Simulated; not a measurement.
# Phonons of AlP, coloured by their Grüneisen parameters

AlP (space group F4̄3m, No. 216), with a = 5.505 Å. Phonons computed with PBE in Quantum ESPRESSO and phonopy from the forces in 3 × 3 × 3 supercells with displaced atoms (a plane-wave cutoff of 544 eV and 6 × 6 × 6 k-points for the unit cell).

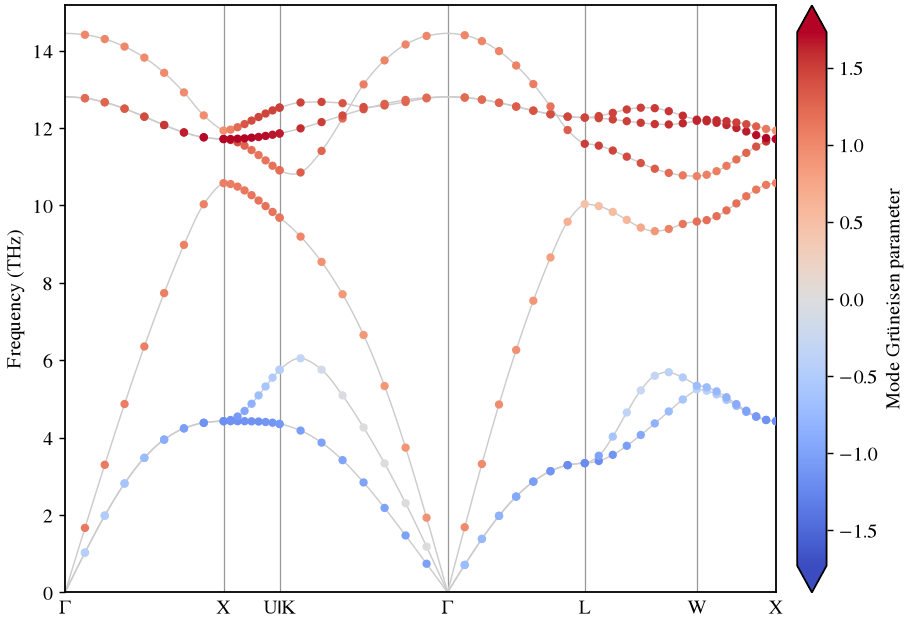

The Grüneisen parameter of a mode, −d ln ω / d ln V, tells how its frequency responds to a change of volume; here it comes from phonons at 98.5 and 101.5 % of the volume. Apart from Γ itself it runs on this path from −1.21 (at L, 3.34 THz) to 1.74 (at X, 11.72 THz). 32 % of the points are negative: these modes stiffen as the crystal expands, and where they dominate, at low temperature, they can make it contract on heating.

Measured cost of this study's runs, whether or not they are used above (PBE, AlP, cutoff 40 Ry), on shared hosts:

| program | run | atoms | k-mesh | supercell | hardware | runs | wall time |
| --- | --- | --- | --- | --- | --- | --- | --- |
| Quantum ESPRESSO's pw.x | SCF | 2 | 6×6×6 | – | 8 MPI ranks of Arm Neoverse V2 | 1 | 1.4 s |
| Quantum ESPRESSO's pw.x | cell relaxation | 2 | 8×8×8 | – | 8 MPI ranks of Arm Neoverse V2 | 1 | 5.3 s |
| Quantum ESPRESSO's pw.x | SCF | 2 | 8×8×8 | – | 8 MPI ranks of Arm Neoverse V2 | 6 | 1.8 to 2 s each |
| Quantum ESPRESSO's ph.x | phonons by linear response | 2 | 8×8×8 | – | 8 MPI ranks of Arm Neoverse V2 | 6 | 15 to 17 s each |
| Quantum ESPRESSO's pw.x | SCF | 54 in the unit cell | 2×2×2 | 3×3×3 | 4 MPI ranks of Arm Neoverse V2 | 7 | 9.9 to 12 min each |

Each time is that of one step. Some steps read the files of earlier runs, which need not all be listed here.

[This study's Quantum ESPRESSO runs used version 7.5.]
